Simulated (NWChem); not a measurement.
**PBE0/MIDI! run of BrF (bromine fluoride)**

What is the vertical ionisation energy of BrF (bromine fluoride) at PBE0/MIDI!? 

The calculation is run with NWChem 7.3.0.

**Measured values to compare with.**

From NIST CCCBDB, for the gas: dipole moment 1.42 D.

How close the calculation comes is told below.

**1. The system as given**

BrF: 2 atoms, total charge 0, spin state singlet. SMILES: `FBr`. Geometry: relaxed at PBE0-D4/def2-TZVP.

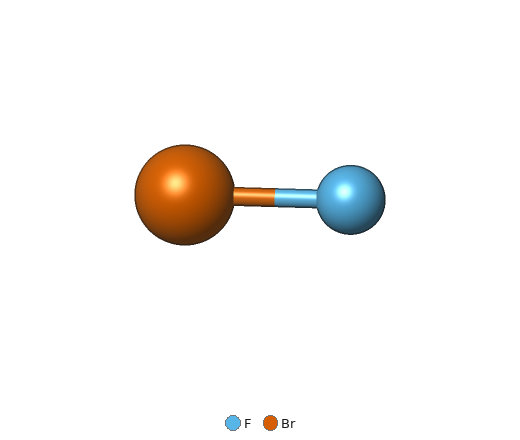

The structure, seen from a chosen angle (fluorine blue, bromine orange).

**2. A single-point energy at PBE0/MIDI!**

File brf.nw:

```
start brf
title "BrF"
memory total 2200 mb

geometry units angstrom noautosym nocenter noautoz
  F        0.000000       0.000000       0.023210
  Br       0.000000       0.000000       1.776730
end

basis spherical bse
  * library "MIDI!"
end

dft
  xc pbe0
  grid fine
  convergence energy 1e-08
  maxiter 100
  mulliken
  noprint "final vectors analysis"
end

task dft energy
```

Command:

```bash
nwchem brf.nw > brf.out
```

The program printed:

```text
[...]
          Wavefunction type:  closed shell.
          No. of atoms     :     2
          No. of electrons :    44
[...]
          Charge           :     0
          Spin multiplicity:     1
[...]
          AO basis - number of functions:    41
[...]
              XC Information
              --------------
                         PBE0 Method XC Functional
                     Hartree-Fock (Exact) Exchange  0.250
          PerdewBurkeErnzerhof Exchange Functional  0.750
            Perdew 1991 LDA Correlation Functional  1.000 local
           PerdewBurkeErnz. Correlation Functional  1.000 non-local
[...]
 d= 0,ls=0.0,diis     1  -2660.7781100308 -2.76D+03  1.49D-02  2.96D-01     0.2
[...]
 d= 0,ls=0.0,diis     8  -2660.8079137314 -2.51D-10  1.08D-06  2.32D-09     1.2
         Total DFT energy =    -2660.807913731411
      One electron energy =    -3892.814641675170
           Coulomb energy =     1238.020692498336
    Exchange-Corr. energy =     -101.074661572520
 Nuclear repulsion energy =       95.060697017944
[...]
      Total Density - Mulliken Population Analysis
     ---------------------------------------------
    Atom       Charge   Shell Charges
 -----------   ------   -------------------------------------------------------
    1 F    9     9.27   1.99  1.05  0.93  2.37  2.91  0.01
    2 Br  35    34.73   2.00  2.00  2.00  0.91  1.04  5.99  5.97  2.37  2.37  9.80  0.29
[...]
```

Run time: 1.8 s. Hardware: 1 thread of Intel Xeon 6975P-C (Granite Rapids), shared host; peak memory 0.11 GiB.

**3. The doublet cation**

File brf.nw:

```
start brf
title "BrF"
memory 2200 mb
charge 1

geometry units angstrom noautosym nocenter noautoz
  F      0.000000     0.000000     0.023210
  Br     0.000000     0.000000     1.776730
end

basis spherical bse
  * library "MIDI!"
end

dft
  xc pbe0
  mult 2
  grid fine
  convergence energy 1e-08
  iterations 100
  mulliken
  noprint "final vectors analysis"
end

task dft energy
```

Command:

```bash
nwchem brf.nw > brf.out
```

The program printed:

```text
[...]
          Wavefunction type:  spin polarized.
          No. of atoms     :     2
          No. of electrons :    43
[...]
          Charge           :     1
          Spin multiplicity:     2
[...]
          AO basis - number of functions:    41
[...]
              XC Information
              --------------
                         PBE0 Method XC Functional
                     Hartree-Fock (Exact) Exchange  0.250
          PerdewBurkeErnzerhof Exchange Functional  0.750
            Perdew 1991 LDA Correlation Functional  1.000 local
           PerdewBurkeErnz. Correlation Functional  1.000 non-local
[...]
 d= 0,ls=0.0,diis     1  -2660.3001024069 -2.76D+03  1.03D-02  4.56D-01     0.3
[...]
 d= 0,ls=0.0,diis    12  -2660.3895943029 -5.23D-10  2.77D-07  5.53D-11     2.4
[...]
         Total DFT energy =    -2660.389594302930
      One electron energy =    -3875.999779674816
           Coulomb energy =     1221.201660004533
    Exchange-Corr. energy =     -100.652171650590
 Nuclear repulsion energy =       95.060697017944
[...]
      Total Density - Mulliken Population Analysis
     ---------------------------------------------
    Atom       Charge   Shell Charges
 -----------   ------   -------------------------------------------------------
    1 F    9     9.05   1.99  1.09  0.90  2.33  2.73  0.01
    2 Br  35    33.95   2.00  2.00  2.00  1.02  0.94  5.99  5.97  2.27  1.67  9.80  0.28
[...]
      <S2> =      0.7522 (Exact =     0.7500)
[...]
```

Wall time 3 s (1 thread of Intel Xeon 6975P-C (Granite Rapids), shared host); peak memory 0.1 GiB.

**4. Summary of results**

Level: PBE0/MIDI!.

```
                                          quantity           value
                         singlet BrF: total energy  -2660.80791 Eh
                        singlet BrF: dipole moment          1.11 D
                      doublet cation: total energy  -2660.38959 Eh
                              doublet cation: ⟨S²⟩           0.752
vertical ionisation energy (to the doublet cation)       11.383 eV
```

What this shows: Removing an electron at fixed nuclei costs 11.38 eV (262 kcal/mol). At PBE0/MIDI!: The measured dipole moment is 1.42 D (NIST CCCBDB); the computed value is 0.31 D (22 %) too low.
